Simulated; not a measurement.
# Free energy of GaP against volume

GaP, cubic, space group F4̄3m (No. 216). Phonons at six volumes (LDA) give the vibrational free energy that is added to the static energy. Triangles mark the minima; the curves are shifted so that they don't overlap.

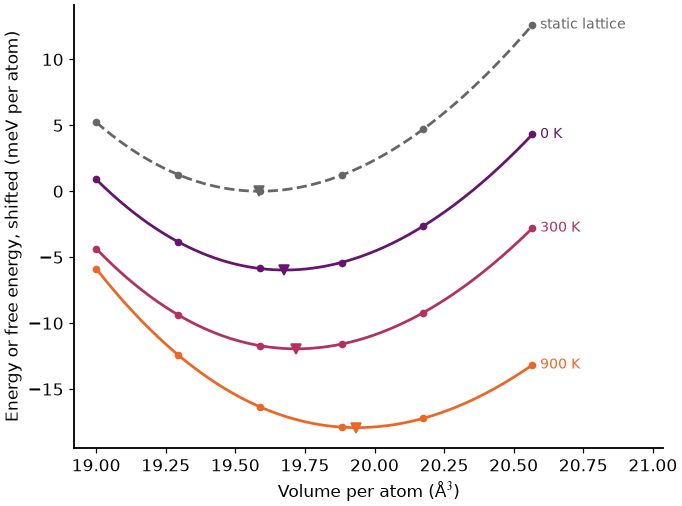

Zero-point vibrations alone move the best volume from 19.59 to 19.68 Å³ per atom, by 0.46 %. At 900 K the minimum lies at 19.94 Å³, 1.3 % above that at 0 K. Where phonons soften on expansion, a larger volume gains entropy, and with temperature that outweighs the elastic cost.

Unless a measurement is named, the values are calculated.

The run (DFPT phonons, LDA, GaP, 2 atoms, k-mesh 8×8×8, cutoff 420 eV, q-mesh 4×4×4) took 60 s on 4 threads of Arm Neoverse V2, shared host.
